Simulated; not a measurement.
**One shape, several levels: triplet CHNO**

Aim: a comparison of 6 runs (UHF/STO-3G, U-wB97X/STO-3G, UCAM-B3LYP/STO-3G, UPBE/STO-3G, UCCSDT/STO-3G, UCCSD/STO-3G) of triplet CHNO. 

The results are computed with an electronic-structure code.

62 further runs of the same task are left out: 2 that didn't finish, 60 set aside as unsound or not needed.

**Experimental background.**

Double ionization of gaseous HNCO, studied in an effusive jet by photoelectron–photoelectron coincidence at a photon energy of 40.8 eV, sets in at 32.2 ± 0.2 eV and peaks at 32.8 ± 0.3 eV [1]. The peak is reported as the vertical energy, and is therefore the figure to set beside a calculation at the neutral geometry. With the help of a calculation, the band is assigned to the ³A″ ground state of HNCO²⁺, formed by removing one electron each from the 2a″ and 9a′ orbitals [1]. The vertical triple ionization energy is 65 ± 1 eV, derived from spectral onsets in multi-electron coincidence measurements involving C 1s hole and core–valence states [1].

Infrared bands of the monomer isolated in solid argon at 10 K lie at 3511.5 cm⁻¹ (N–H stretch, in a region containing a Fermi resonance doublet), 770.0 cm⁻¹ (HNC bend) and 573.5 cm⁻¹ (NCO bend) [4]. The antisymmetric NCO stretch is at 2259.0 cm⁻¹ [3][4]. For the N–H stretch, anharmonicity places the observed fundamental well below the harmonic frequency, and the argon matrix lowers it by roughly a further 30 cm⁻¹ from the gas-phase position.

A pure HNCO multilayer on gold at 17 K, examined by reflection–absorption infrared spectroscopy, absorbs at 2240 cm⁻¹ (N=C=O asymmetric stretch) and at 3231, 3362 and 3554 cm⁻¹, all three assigned to N–H stretching [2]. These bands belong to the molecular solid and not to the free molecule; hydrogen bonding probably accounts for the two lower N–H positions. The 3554 cm⁻¹ band lies above that of the argon-isolated monomer, which is unusual for a hydrogen-bonded N–H stretch and makes its assignment doubtful.

Sources

[1] "Double and triple ionization of isocyanic acid" (2019, arXiv:1908.11441)
[2] "Hydrogenation at low temperatures does not always lead to saturation: the case of HNCO" (2015, arXiv:1502.03282)
[3] "Structure and IR Spectroscopic Properties of HNCO Complexes with SO2 Isolated in Solid Argon" (2021, doi:10.3390/molecules26216441)
[4] "Experimental FTIR-MI and Theoretical Studies of Isocyanic Acid Aggregates" (2023, doi:10.3390/molecules28031430)

The runs below aren't set against these values.

## 1. The molecule

CHNO has 4 atoms, charge 0, and is taken as a triplet. SMILES of the parent species: `N=C=O`. Geometry: relaxed at PBE0-D4/def2-TZVP. That shape belongs to the parent species and isn't relaxed for this state.

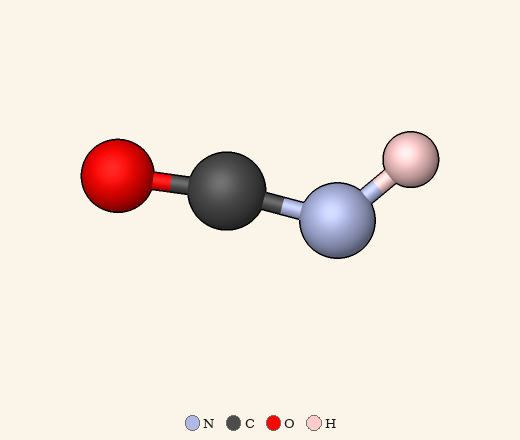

Viewed from a chosen angle; nitrogen light blue, carbon dark grey, oxygen red, hydrogen pink.

## 2. A single-point energy at UHF/STO-3G (run 1)

The input, input.yaml:

```yaml
crystal:
  periodic: [false, false, false]
  atoms:
    - {symbol: N, position_ang: [0.505000, -0.390800, -0.422600]}
    - {symbol: C, position_ang: [-0.462300, 0.160800, 0.046400]}
    - {symbol: O, position_ang: [-1.461800, 0.645200, 0.383400]}
    - {symbol: H, position_ang: [1.419000, -0.415200, -0.007200]}
basis:
  gaussian:
    orbitals: STO-3G
magnetization:
  spin_polarized: true
  initial_magnetization: 2
hamiltonian:
  xc: hf
accuracy: high
```

Command:

```console
$ dft run input.yaml --threads 1 --pin off --max-ram 2610MiB --events-out events.jsonl --progress --plain --runs-dir runs
```

The log of the run:

```text
Warning: RAYON_NUM_THREADS=1 ignored (pool sized by the plan → 1); use --threads N
Functional definition: HF
  name "HF"
  exchange = exact_x
  correlation = 0
273 factors; integrals over basis functions are off by at most 2.9e-8 eV
mean field evaluation 1: about -4496.9257 eV, gradient 1.4e1 eV
mean field evaluation 2: about -4497.0325 eV, gradient 1.4e1 eV
mean field evaluation 4: about -4498.7789 eV, gradient 2.7e0 eV
mean field evaluation 8: about -4498.9754 eV, gradient 1.2e-1 eV
mean field evaluation 16: about -4498.9741 eV, gradient 2.8e-8 eV
mean field evaluation 32: about -4498.3842 eV, gradient 1.9e0 eV
mean field evaluation 64: about -4496.8918 eV, gradient 6.7e0 eV
mean field evaluation 96: about -4498.2762 eV, gradient 2.2e0 eV
mean field -4498.97406245 eV, -165.3342472807 hartree, gradient 2.8e-8 eV, S^2 2.149901; 1 other end points of the search recorded, 0 dependent functions left out
reference -4498.97406245 eV, -165.3342472807 hartree; 12, 10 occupied and 4, 6 virtual orbitals, 273 factors
Total energy: -4498.97406245 eV, -165.3342472807 hartree
```

It took 0.16 s on 1 thread of Arm Neoverse V1, shared host.

## 3. The energy at U-wB97X/STO-3G (run 2)

The input, molecule.yaml:

```yaml
basis:
  gaussian: {orbitals: STO-3G}
crystal:
  periodic: [false, false, false]
  atoms:
    - {symbol: "N", position_ang: [0.505000, -0.390800, -0.422600]}
    - {symbol: C, position_ang: [-0.462300, 0.160800, 0.046400]}
    - {symbol: O, position_ang: [-1.461800, 0.645200, 0.383400]}
    - {symbol: H, position_ang: [1.419000, -0.415200, -0.007200]}
magnetization: {spin_polarized: true, initial_magnetization: 2}
hamiltonian: {xc: {name: wB97X}}
accuracy: high
```

Command:

```console
$ dft run molecule.yaml --threads 1 --pin off --max-ram 2610MiB --events-out events.jsonl --progress --plain --runs-dir runs
```

The log of the run (excerpt; [...] marks lines left out):

```text
Warning: RAYON_NUM_THREADS=1 ignored (pool sized by the plan → 1); use --threads N
Functional definition: wB97X
  name "wB97X"
[...]
      + exact_x_lr(omega)
[...]
      + integral(e_c_pw_opposite_spin*poly(b97_u_opposite, 1, cos1, cos2, cos3, cos4))
273 factors; integrals over basis functions are off by at most 2.9e-8 eV
123 factors; integrals over basis functions are off by at most 8.1e-10 eV
[...]
mean field -4520.87812779 eV, -166.1392068351 hartree, gradient 1.8e-8 eV, S^2 2.022121; 8 other end points of the search recorded, 0 dependent functions left out
reference -4520.87812681 eV, -166.1392067988 hartree; 12, 10 occupied and 4, 6 virtual orbitals, 273 factors
Total energy: -4520.87812681 eV, -166.1392067988 hartree
```

Wall time 20 s (1 thread of Arm Neoverse V1, shared host); peak memory 0.32 GiB.

Runs 3 to 5 aren't shown in full; the table further down has their settings and results.

## 4. The energy at UCCSD/STO-3G (run 6)

input.yaml: that of step 2 with these lines changed.

```diff
@@ -3,3 +3,3 @@
   atoms:
-    - {symbol: N, position_ang: [0.505000, -0.390800, -0.422600]}
+    - {symbol: "N", position_ang: [0.505000, -0.390800, -0.422600]}
     - {symbol: C, position_ang: [-0.462300, 0.160800, 0.046400]}
@@ -13,4 +13,7 @@
   initial_magnetization: 2
-hamiltonian:
-  xc: hf
+correlation:
+  method: ccsd
+  frozen_orbitals: {C: 1, H: 0, "N": 1, O: 1}
 accuracy: high
+scf:
+  omitted_lower_state_checks: [cluster_reference, increment]
```

Command:

```console
$ dft run input.yaml --threads 1 --pin off --max-ram 2610MiB --events-out events.jsonl --progress --plain --runs-dir runs
```

The log of the run:

```text
Warning: RAYON_NUM_THREADS=1 ignored (pool sized by the plan → 1); use --threads N
[... 13 lines left out ...]
3 core orbitals not correlated: weight in the atoms' cores, before any rotation towards them, 1.000 or more for the frozen orbitals, at most 0.000 for the correlated occupied ones
[... 38 lines left out ...]
Total energy: -4502.99822880 eV, -165.4821326665 hartree
Checks for a lower state left out: cluster_reference, increment
```

It took 0.32 s on 1 thread of Arm Neoverse V1, shared host.

## 5. All runs side by side

```
run              level  frozen core orbitals  energy (Eh)   ⟨S²⟩  wall time
  1         UHF/STO-3G                     –  -165.334247  2.150     0.16 s
  2     U-wB97X/STO-3G                     –  -166.139207  2.022       20 s
  3  UCAM-B3LYP/STO-3G                     –  -166.076755  2.020      4.2 s
  4        UPBE/STO-3G                     –  -165.984712  2.003      3.3 s
  5      UCCSDT/STO-3G                     3  -165.485998  2.150      1.4 s
  6       UCCSD/STO-3G                     3  -165.482133  2.150     0.32 s
```

## 6. Summary of results

| quantity | value |
| --- | --- |
| run 6: total energy | -165.48213 Eh |
| run 6: correlation energy (3 core orbitals frozen) | -147.9 mEh |
| run 6: ⟨S²⟩ of the reference determinant | 2.150 |
| run 6: T1 diagnostic | 0.031 |

**Reading.** Below the UHF energy at the same shape and in the same basis (STO-3G): UCCSDT -151.8 mEh; UCCSD -147.9 mEh. Totals of different functionals can't be ranked against each other. In runs 1, 2, 3, 4, 5, 6 the basis is minimal, so the values are rough. Spin contamination of the reference: run 1 ⟨S²⟩ = 2.15, run 5 ⟨S²⟩ = 2.15, run 6 ⟨S²⟩ = 2.15. All runs together took 30 s, the longest 20 s.
